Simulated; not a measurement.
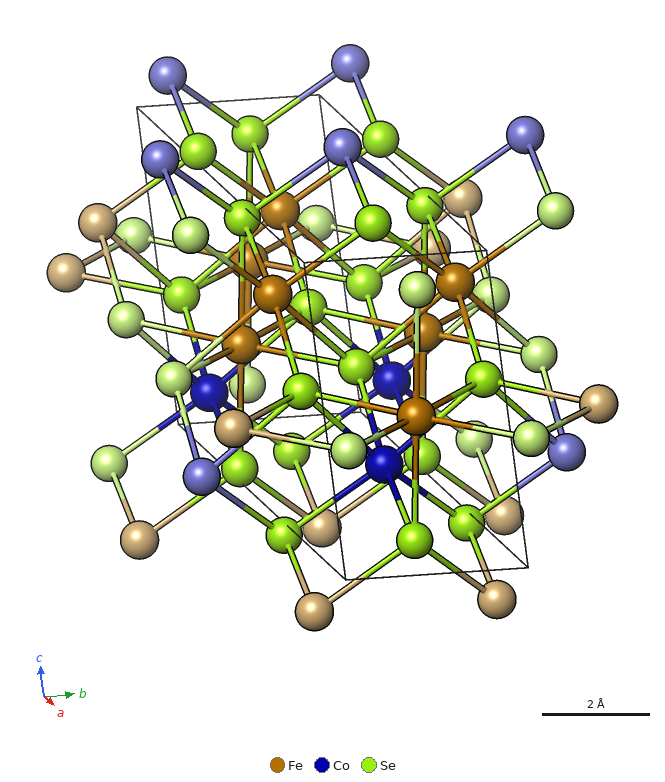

Fig. 1: The structure (ball-and-stick view of the cell 2 times as large as that of the calculation, set on its symmetry axes, seen slightly off an axis; neighbours outside the cell are drawn fainter). An atom can appear more than once, as a periodic image.

Single-point calculation, with input and output: Fe2CoSe4 (part 1 of 2)

The run: single-point calculation of Fe2CoSe4 (7 atoms in the cell). Method and program: DFT LDA, scalar-relativistic, plane waves, PAW, spin-polarised.

The structure derives from a Materials Project entry. Figures and captions count atoms from 1; the log counts them from 0 in places.

### Input file
```yaml
crystal:
  lattice:
    - [0.0, 3.546154, 0.0]
    - [-3.016882, 0.0, 5.398485]
    - [6.059619, -1.773077, 0.0]
  atoms:
    - { symbol: Fe, position: [0.500442, 0.503265, 0.000884], spin: 4.0 }
    - { symbol: Fe, position: [0.241141, 0.218297, 0.482282], spin: 4.0 }
    - { symbol: Co, position: [0.760385, 0.783013, 0.52077] }
    - { symbol: Se, position: [0.37904, 0.044819, 0.75808] }
    - { symbol: Se, position: [0.621594, 0.953995, 0.243188] }
    - { symbol: Se, position: [0.862547, 0.52493, 0.725094] }
    - { symbol: Se, position: [0.13485, 0.471681, 0.2697] }
magnetization:
  spin_polarized: true
basis:
  ecutwfc: 420
  fft_grid_basis: typed
kpoints:
  mp_grid: { grid: [8, 6, 8] }
hamiltonian:
  xc: lda
  pseudopotentials: { kind: paw }
scf:
  occupations: { method: gaussian, width: 0.05 }
output:
  forces: true
  stress: true
  eigenvalues: true
  bader: true
  write_density: true
  volumetric_format: npy
  populations: true
  elf: true
```

Launched with:
```bash
dft run input.yaml --threads 2 --pin off --max-ram 4096MiB --backend cpu --events-out ev --progress --plain --runs-dir out
```

### Log
```
Engine: dft, x86_64-unknown-linux-gnu
Pseudopotentials: kind: paw
Pseudopotential: Fe, paw, valence charge 16, recommended cutoff 420 eV (normal), Fe.paw
Pseudopotential: Co, paw, valence charge 17, recommended cutoff 420 eV (normal), Co.paw
Pseudopotential: Se, paw, valence charge 16, recommended cutoff 420 eV (normal), Se.paw
Functional definition: SPW92
  exchange = slater_x
  correlation = pw_c
Crystal: 7 atoms, lattice volume = 116.004 Å³
Basis set: ecut = 420 eV, 2257 PW (Γ)
Bands: 73, of which v1, the nominal top of the filled ones, is band 57 counted from 1 (56 counted from 0)
Symmetry: 2 space group operations
Space group: Cm (ITA 8), of the structure as read, at distance tolerance 4.9e-5 Å
Magnetic group: BNS 8.32 (UNI 39), of the structure as read, at distance tolerance 4.9e-5 Å
k-points: 114 of 384 (time reversal used)
Non-local potential: Fe, projectors of the file, l = 0: 3, l = 1: 2, l = 2: 3, l = 3: 1
Non-local potential: Co, projectors of the file, l = 0: 3, l = 1: 2, l = 2: 3, l = 3: 1
Non-local potential: Se, projectors of the file, l = 0: 2, l = 1: 2, l = 2: 3, l = 3: 1
PAW form: soft (Blöchl's): semilocal exchange-correlation on the pseudo side does not see the compensation charge
PAW frozen core: Fe, regenerated for the run's functional, and the local potential with it (the file was generated under x = pbe(κ = 0.804, μ = 0.2195149727645171), c = pbe(β = 0.06672455060314922))
PAW frozen core: Co, regenerated for the run's functional, and the local potential with it (the file was generated under x = pbe(κ = 0.804, μ = 0.2195149727645171), c = pbe(β = 0.06672455060314922))
PAW frozen core: Se, regenerated for the run's functional, and the local potential with it (the file was generated under x = pbe(κ = 0.804, μ = 0.2195149727645171), c = pbe(β = 0.06672455060314922))
PAW one-centre angular grid: Fe, 590 points (default); XC on 64 Gauss nodes
PAW one-centre angular grid: Co, 590 points (default); XC on 64 Gauss nodes
PAW one-centre angular grid: Se, 590 points (default); XC on 64 Gauss nodes
Initial density: superposition of atomic densities (chi_scale 0.1, normalization cell, long waves kept (reshape's long-wave potential 0.04 eV rms))
Starting moments: Σ|m| = 8 μB on 2 of 7 sites
Initial wavefunctions: pseudopotential atomic-orbital guess
Functional: x = slater, c = lda
SCF iter   1: F=—  HF=-35436.251095 eV  |F-HF|=—  |Δ(HF+E_count)|=         —  Δρ=1.44e-1 (↑8.44e-2 ↓1.44e-1)  dr2=1.88e1  dr2_m=1.15e1  M=3.313 μB ∫|m|=3.734 μB  β_m=0.30  ethr=3.10e-3  ⟨swp⟩=5.9  Hψ=57805  notcnv=0  defer=24
Mixer restart at iter 1: flushing history
preconditioner: auto → Kerker (q_TF=auto, 2.716 Å⁻¹)  [metal: Δε(μ)=0.001 eV  Ē_g=9.430 eV  σ=0.050 eV  W_gap=0.01  n_scr=38 (ndim 8)  ℏωp=24.1 eV  f_vac=0.010  D(μ)=7.11/eV (n_scr^D=74)]
spin=Collinear: Kerker preconditioning applied to the charge; magnetization (m = ρ↑ − ρ↓) channel mixes plain (no charge-response kernel on spin).
SCF iter   2: F=—  HF=-35436.681272 eV  |F-HF|=—  |Δ(HF+E_count)|=   4.30e-1  Δρ=9.28e-2 (↑7.39e-2 ↓9.28e-2)  dr2=5.56e0  dr2_m=6.89e0  M=3.084 μB ∫|m|=3.513 μB  β_m=0.54  ethr=3.10e-3  ⟨swp⟩=3.0  Hψ=34895  notcnv=0  defer=2275
SCF iter   3: F=—  HF=-35438.720905 eV  |F-HF|=—  |Δ(HF+E_count)|=    2.04e0  Δρ=5.99e-2 (↑3.29e-2 ↓5.99e-2)  dr2=5.66e0  dr2_m=1.28e0  M=2.490 μB ∫|m|=2.845 μB  β_m=0.55  ethr=3.10e-3  ⟨swp⟩=3.0  Hψ=33704  notcnv=0  defer=2275
SCF iter   4: F=—  HF=-35437.621056 eV  |F-HF|=—  |Δ(HF+E_count)|=    1.10e0  Δρ=1.53e-2 (↑1.53e-2 ↓1.48e-2)  dr2=1.11e0  dr2_m=7.11e-3  M=2.142 μB ∫|m|=2.445 μB  β_m=0.73  ethr=3.10e-3  ⟨swp⟩=3.0  Hψ=33631  notcnv=0  defer=2269
SCF iter   5: F=—  HF=-35437.724636 eV  |F-HF|=—  |Δ(HF+E_count)|=   1.04e-1  Δρ=1.59e-2 (↑8.48e-3 ↓1.59e-2)  dr2=4.83e-1  dr2_m=2.92e-2  M=2.338 μB ∫|m|=2.649 μB  β_m=0.66  ethr=9.84e-4  ⟨swp⟩=2.0  Hψ=21933  notcnv=0  defer=2272
SCF iter   6: F=—  HF=-35437.753988 eV  |F-HF|=—  |Δ(HF+E_count)|=   2.94e-2  Δρ=6.17e-3 (↑5.34e-3 ↓6.17e-3)  dr2=4.70e-2  dr2_m=2.71e-2  M=2.432 μB ∫|m|=2.764 μB  β_m=0.83  ethr=4.27e-4  ⟨swp⟩=3.0  Hψ=28291  notcnv=0  defer=2272
SCF iter   7: F=—  HF=-35437.759357 eV  |F-HF|=—  |Δ(HF+E_count)|=   5.37e-3  Δρ=2.03e-3 (↑1.75e-3 ↓2.03e-3)  dr2=3.34e-2  dr2_m=3.08e-4  M=2.509 μB ∫|m|=2.865 μB  β_m=0.88  ethr=4.16e-5  ⟨swp⟩=2.0  Hψ=32574  notcnv=0  defer=2276
SCF iter   8: F=—  HF=-35437.754880 eV  |F-HF|=—  |Δ(HF+E_count)|=   4.48e-3  Δρ=1.71e-3 (↑1.71e-3 ↓1.09e-3)  dr2=1.20e-2  dr2_m=1.31e-4  M=2.547 μB ∫|m|=2.910 μB  β_m=0.79  ethr=2.96e-5  ⟨swp⟩=2.4  Hψ=24005  notcnv=0  defer=2276
SCF iter   9: F=—  HF=-35437.753215 eV  |F-HF|=—  |Δ(HF+E_count)|=   1.67e-3  Δρ=1.01e-3 (↑1.01e-3 ↓7.94e-4)  dr2=3.81e-3  dr2_m=2.11e-5  M=2.557 μB ∫|m|=2.924 μB  β_m=0.69  ethr=1.06e-5  ⟨swp⟩=2.1  Hψ=25729  notcnv=0  defer=2276
SCF iter  10: F=—  HF=-35437.752945 eV  |F-HF|=—  |Δ(HF+E_count)|=   2.70e-4  Δρ=4.08e-4 (↑3.66e-4 ↓4.08e-4)  dr2=5.86e-4  dr2_m=3.07e-5  M=2.571 μB ∫|m|=2.939 μB  β_m=0.65  ethr=3.37e-6  ⟨swp⟩=2.0  Hψ=29342  notcnv=0  defer=2276
SCF iter  11: F=—  HF=-35437.752913 eV  |F-HF|=—  |Δ(HF+E_count)|=   3.18e-5  Δρ=1.76e-4 (↑1.76e-4 ↓1.56e-4)  dr2=7.59e-5  dr2_m=1.82e-5  M=2.575 μB ∫|m|=2.945 μB  β_m=0.82  ethr=5.18e-7  ⟨swp⟩=2.8  Hψ=27613  notcnv=0  defer=2276
SCF iter  12: F=—  HF=-35437.752921 eV  |F-HF|=—  |Δ(HF+E_count)|=   7.49e-6  Δρ=9.56e-5 (↑8.54e-5 ↓9.56e-5)  dr2=1.74e-5  dr2_m=3.81e-6  M=2.577 μB ∫|m|=2.947 μB  β_m=0.91  ethr=6.72e-8  ⟨swp⟩=2.0  Hψ=22398  notcnv=0  defer=2276
SCF iter  13: F=—  HF=-35437.752919 eV  |F-HF|=—  |Δ(HF+E_count)|=   1.51e-6  Δρ=2.90e-5 (↑2.84e-5 ↓2.90e-5)  dr2=4.06e-6  dr2_m=2.38e-8  M=2.576 μB ∫|m|=2.946 μB  β_m=0.90  ethr=1.54e-8  ⟨swp⟩=2.0  Hψ=29418  notcnv=0  defer=2276
SCF iter  14: F=—  HF=-35438.935883 eV  |F-HF|=—  |Δ(HF+E_count)|=         —  Δρ=7.88e-2 (↑7.88e-2 ↓7.76e-2)  dr2=1.08e-2  dr2_m=6.50e0  M=0.640 μB ∫|m|=3.235 μB  β_m=1.00  ethr=3.59e-9  ⟨swp⟩=2.0  Hψ=26345  notcnv=0  defer=2276
Mixer restart at iter 14: flushing history
SCF iter  15: F=—  HF=-35437.748305 eV  |F-HF|=—  |Δ(HF+E_count)|=    1.19e0  Δρ=1.27e-2 (↑1.27e-2 ↓1.04e-2)  dr2=1.17e-2  dr2_m=1.38e-1  M=1.146 μB ∫|m|=3.034 μB  β_m=0.90  ethr=4.42e-5  ⟨swp⟩=3.0  Hψ=32239  notcnv=0  defer=2276
SCF iter  16: F=—  HF=-35437.734230 eV  |F-HF|=—  |Δ(HF+E_count)|=   1.41e-2  Δρ=8.37e-3 (↑5.14e-3 ↓8.37e-3)  dr2=1.47e-2  dr2_m=4.52e-2  M=1.323 μB ∫|m|=2.952 μB  β_m=0.95  ethr=1.03e-5  ⟨swp⟩=2.7  Hψ=33423  notcnv=0  defer=2268
SCF iter  17: F=—  HF=-35437.759465 eV  |F-HF|=—  |Δ(HF+E_count)|=   2.52e-2  Δρ=1.51e-2 (↑1.51e-2 ↓3.09e-3)  dr2=2.05e-1  dr2_m=6.89e-2  M=1.605 μB ∫|m|=2.729 μB  β_m=0.25  ethr=1.03e-5  ⟨swp⟩=3.0  Hψ=33807  notcnv=0  defer=2268  recentre
SCF iter  18: F=—  HF=-35437.735398 eV  |F-HF|=—  |Δ(HF+E_count)|=   2.41e-2  Δρ=7.96e-3 (↑7.15e-3 ↓7.96e-3)  dr2=2.13e-3  dr2_m=5.98e-2  M=1.518 μB ∫|m|=2.790 μB  β_m=0.94  ethr=1.03e-5  ⟨swp⟩=3.0  Hψ=33949  notcnv=0  defer=2272
SCF iter  19: F=—  HF=-35437.741337 eV  |F-HF|=—  |Δ(HF+E_count)|=   5.94e-3  Δρ=9.70e-3 (↑9.70e-3 ↓7.86e-3)  dr2=8.33e-3  dr2_m=8.08e-2  M=1.800 μB ∫|m|=2.514 μB  β_m=0.47  ethr=1.89e-6  ⟨swp⟩=2.2  Hψ=31684  notcnv=0  defer=2272
SCF iter  20: F=—  HF=-35437.736954 eV  |F-HF|=—  |Δ(HF+E_count)|=   4.38e-3  Δρ=8.15e-3 (↑8.15e-3 ↓7.43e-3)  dr2=6.51e-3  dr2_m=6.08e-2  M=1.922 μB ∫|m|=2.417 μB  β_m=0.99  ethr=1.89e-6  ⟨swp⟩=2.0  Hψ=30084  notcnv=0  defer=2272
SCF iter  21: F=—  HF=-35437.742310 eV  |F-HF|=—  |Δ(HF+E_count)|=   5.36e-3  Δρ=1.00e-2 (↑1.00e-2 ↓8.06e-3)  dr2=1.25e-2  dr2_m=8.42e-2  M=1.802 μB ∫|m|=2.521 μB  β_m=0.99  ethr=1.89e-6  ⟨swp⟩=2.0  Hψ=30724  notcnv=0  defer=2272
SCF iter  22: F=—  HF=-35437.737842 eV  |F-HF|=—  |Δ(HF+E_count)|=   4.47e-3  Δρ=9.25e-3 (↑9.25e-3 ↓6.98e-3)  dr2=9.42e-3  dr2_m=6.95e-2  M=1.670 μB ∫|m|=2.684 μB  β_m=1.00  ethr=1.89e-6  ⟨swp⟩=2.0  Hψ=31202  notcnv=0  defer=2272
SCF iter  23: F=—  HF=-35437.743603 eV  |F-HF|=—  |Δ(HF+E_count)|=   5.76e-3  Δρ=1.05e-2 (↑1.05e-2 ↓7.90e-3)  dr2=1.52e-2  dr2_m=8.83e-2  M=1.807 μB ∫|m|=2.491 μB  β_m=0.11  ethr=1.89e-6  ⟨swp⟩=2.0  Hψ=31337  notcnv=0  defer=2272
SCF iter  24: F=—  HF=-35437.732473 eV  |F-HF|=—  |Δ(HF+E_count)|=   1.11e-2  Δρ=4.57e-3 (↑3.82e-3 ↓4.57e-3)  dr2=1.00e-2  dr2_m=1.69e-2  M=1.684 μB ∫|m|=2.587 μB  β_m=0.29  ethr=1.89e-6  ⟨swp⟩=2.0  Hψ=31797  notcnv=0  defer=2272
SCF iter  25: F=—  HF=-35437.739929 eV  |F-HF|=—  |Δ(HF+E_count)|=         —  Δρ=6.89e-3 (↑6.89e-3 ↓6.52e-3)  dr2=7.97e-3  dr2_m=4.64e-2  M=1.947 μB ∫|m|=2.303 μB  ethr=1.89e-6  ⟨swp⟩=2.0  Hψ=31711  notcnv=0  defer=2272
Mixer restart at iter 25: flushing history
SCF iter  26: F=—  HF=-35437.752919 eV  |F-HF|=—  |Δ(HF+E_count)|=         —  Δρ=8.18e-5 (↑4.25e-5 ↓8.18e-5)  dr2=1.95e-5  dr2_m=6.16e-7  M=2.576 μB ∫|m|=2.947 μB  β_m=1.00  ethr=3.59e-9  ⟨swp⟩=4.3  Hψ=49841  notcnv=0  defer=1368
SCF iter  27: F=—  HF=-35437.752920 eV  |F-HF|=—  |Δ(HF+E_count)|=   8.89e-7  Δρ=1.64e-4 (↑1.64e-4 ↓1.27e-4)  dr2=6.90e-5  dr2_m=9.78e-7  M=2.577 μB ∫|m|=2.947 μB  β_m=0.67  ethr=3.59e-9  ⟨swp⟩=2.1  Hψ=32140  notcnv=0  defer=1367  recentre
SCF iter  28: F=—  HF=-35437.752918 eV  |F-HF|=—  |Δ(HF+E_count)|=   1.94e-6  Δρ=1.91e-5 (↑1.78e-5 ↓1.91e-5)  dr2=1.72e-6  dr2_m=1.09e-8  M=2.576 μB ∫|m|=2.946 μB  β_m=0.73  ethr=3.59e-9  ⟨swp⟩=2.0  Hψ=29619  notcnv=0  defer=1364
SCF iter  29: F=—  HF=-35437.752919 eV  |F-HF|=—  |Δ(HF+E_count)|=   3.93e-7  Δρ=1.97e-5 (↑1.36e-5 ↓1.97e-5)  dr2=1.30e-6  dr2_m=1.93e-8  M=2.576 μB ∫|m|=2.946 μB  β_m=0.66  ethr=1.52e-9  ⟨swp⟩=2.0  Hψ=18210  notcnv=0  defer=1365
SCF iter  30: F=—  HF=-35437.752919 eV  |F-HF|=—  |Δ(HF+E_count)|=   3.72e-8  Δρ=1.34e-5 (↑7.92e-6 ↓1.34e-5)  dr2=7.05e-7  dr2_m=1.02e-8  M=2.576 μB ∫|m|=2.946 μB  β_m=0.69  ethr=1.15e-9  ⟨swp⟩=2.0  Hψ=17905  notcnv=0  defer=1364
SCF iter  31: F=—  HF=-35437.752919 eV  |F-HF|=—  |Δ(HF+E_count)|=   2.89e-8  Δρ=3.83e-6 (↑1.74e-6 ↓3.83e-6)  dr2=7.88e-8  dr2_m=2.30e-9  M=2.576 μB ∫|m|=2.946 μB  β_m=0.83  ethr=6.24e-10  ⟨swp⟩=2.0  Hψ=18325  notcnv=0  defer=1365
SCF iter  32: F=—  HF=-35437.752919 eV  |F-HF|=—  |Δ(HF+E_count)|=   7.76e-9  Δρ=5.19e-6 (↑4.87e-6 ↓5.19e-6)  dr2=6.99e-8  dr2_m=7.97e-9  M=2.576 μB ∫|m|=2.946 μB  β_m=0.80  ethr=6.97e-11  ⟨swp⟩=2.0  Hψ=24504  notcnv=0  defer=1367
SCF iter  33: F=—  HF=-35437.752919 eV  |F-HF|=—  |Δ(HF+E_count)|=   3.85e-9  Δρ=6.67e-6 (↑2.00e-6 ↓6.67e-6)  dr2=7.77e-8  dr2_m=8.67e-9  M=2.576 μB ∫|m|=2.946 μB  β_m=0.88  ethr=6.18e-11  ⟨swp⟩=2.0  Hψ=27826  notcnv=0  defer=1367
SCF iter  34: F=—  HF=-35437.752919 eV  |F-HF|=—  |Δ(HF+E_count)|=  5.53e-10  Δρ=3.92e-6 (↑1.99e-6 ↓3.92e-6)  dr2=4.48e-8  dr2_m=1.80e-9  M=2.576 μB ∫|m|=2.946 μB  β_m=0.90  ethr=6.18e-11  ⟨swp⟩=2.0  Hψ=18096  notcnv=0  defer=1367
SCF iter  35: F=—  HF=-35437.752919 eV  |F-HF|=—  |Δ(HF+E_count)|=   3.81e-9  Δρ=2.12e-6 (↑1.08e-6 ↓2.12e-6)  dr2=1.33e-8  dr2_m=4.30e-10  M=2.576 μB ∫|m|=2.946 μB  β_m=0.69  ethr=3.97e-11  ⟨swp⟩=1.7  Hψ=17632  notcnv=0  defer=1367
SCF iter  36: F=-35437.752919 eV  HF=-35437.752919 eV  |F-HF|=4.16e-9  |Δ(HF+E_count)|=  2.40e-10  Δρ=1.22e-6 (↑8.15e-7 ↓1.22e-6)  dr2=4.65e-9  dr2_m=1.12e-10  M=2.576 μB ∫|m|=2.946 μB  ethr=1.17e-11  ⟨swp⟩=6.1  Hψ=66359  notcnv=0
SCF 1 converged in 36 iterations: F = -35437.752919 eV  dr2 = 4.65e-9
  greatest PAW one-centre occupation: 1.003 electrons in one spin orbital (limit 2), on the Fe atom at site 0 (counted from 0), in its partial waves of l = 1
SCF converged after 36 iterations
Magnetization: 2.5762 μB (57.7881 up, 55.2119 down)
Absolute magnetization: 2.9802 μB (∫|ρ↑−ρ↓|, with the PAW one-centre terms)
Spin contamination: 0.1819 ħ² per cell (⟨S²⟩ above its minimum at these occupations)
Per-site moments (μB) at R_I (Å): [(1.6819829014991863, 1.00471621261042), (0.8708418863343971, 0.9765047662526662), (-0.02844325796075494, 0.9727919728957745), (-0.008585202117647793, 0.9727919728957745), (-0.0035826065820445327, 0.9765047662526662), (-0.004425605654679036, 1.0111191872688134), (0.006165556273622323, 1.0174854812358063)]
Free energy (F): -35437.752919 eV
Harris-Foulkes:  -35437.752919 eV  (|F-HF|=4.16e-9)
```

Time and hardware: the run behind this (7 atoms in its input) took 16 min of wall time on 2 threads of AMD EPYC (Zen 3), with a peak memory of 2 GiB. The host was shared, so the time is rough. The program was a development build.
